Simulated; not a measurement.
# How the field shapes the ¹⁷O line of BaTiO₃

BaTiO₃, cubic, space group Pm3̄m (No. 221). The field gradients at the nuclei come from a PBE calculation by the program. ¹⁷O has spin 5/2. Drawn is its central transition under fast spinning, to second order in the quadrupolar coupling, with 0.25 ppm of broadening; dotted lines mark the isotropic shift.

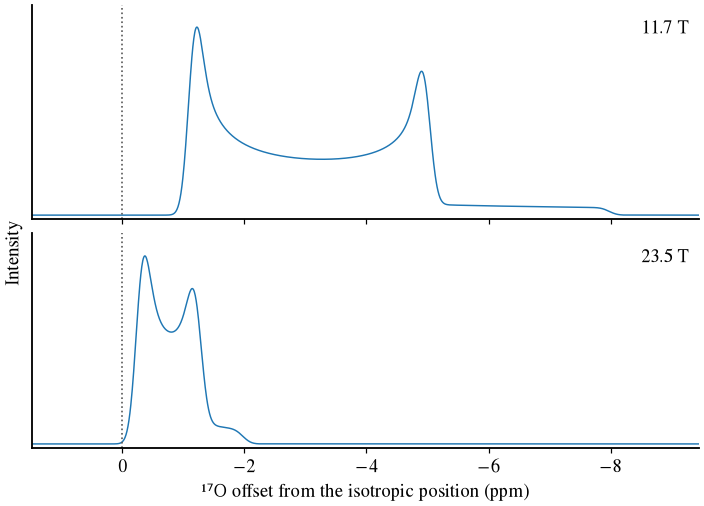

| site | neighbours | atoms in the computed cell | C_Q (MHz) | η |
| --- | --- | --- | --- | --- |
| O | two Ti and four Ba at 2.00 to 2.83 Å | 3 | 1.56 | 0.00 |

One site gives one such line: its steps and horns come from crystallites in all orientations, not from several sites. The second-order effect pulls the line to the right of its isotropic position, the centre of gravity of O by 3.2 ppm at 11.7 T and by 0.8 ppm at 23.5 T. In ppm it falls with the square of the field, so the line also narrows by the same factor, 4.0.

Measured cost: 1.4 s on 4 threads of AMD EPYC 9R45 (Zen 5), shared host (SCF and fields at the nuclei, PBE, BaTiO3, 5 atoms, k-mesh 4×4×4, cutoff 420 eV).
